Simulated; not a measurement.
# How the atoms sit in La₂Si₂O₇

La₂Si₂O₇ (space group P2₁/c, No. 14), with a = 5.445 Å, b = 8.795 Å, c = 14.230 Å and β = 112.1°. This is the relaxed structure, by r²SCAN.

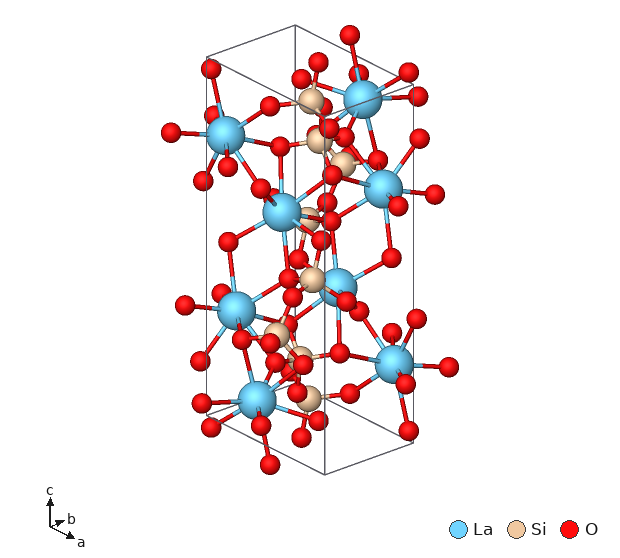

Thin lines mark the conventional cell. Atoms beyond the cell are drawn where they complete the neighbours of those inside.

**How many O atoms surround each La, and how far away?** Eight O, 2.31–2.84 Å away.

**By how many O atoms is Si surrounded, and in which shape?** Four O, at the corners of a tetrahedron, 1.61–1.65 Å away.

Run time: 5.7 min on 4 threads of Arm Neoverse V2, shared host (cell relaxation, r2SCAN, La2Si2O7, 44 atoms, k-mesh 5×3×2, cutoff 500 eV).
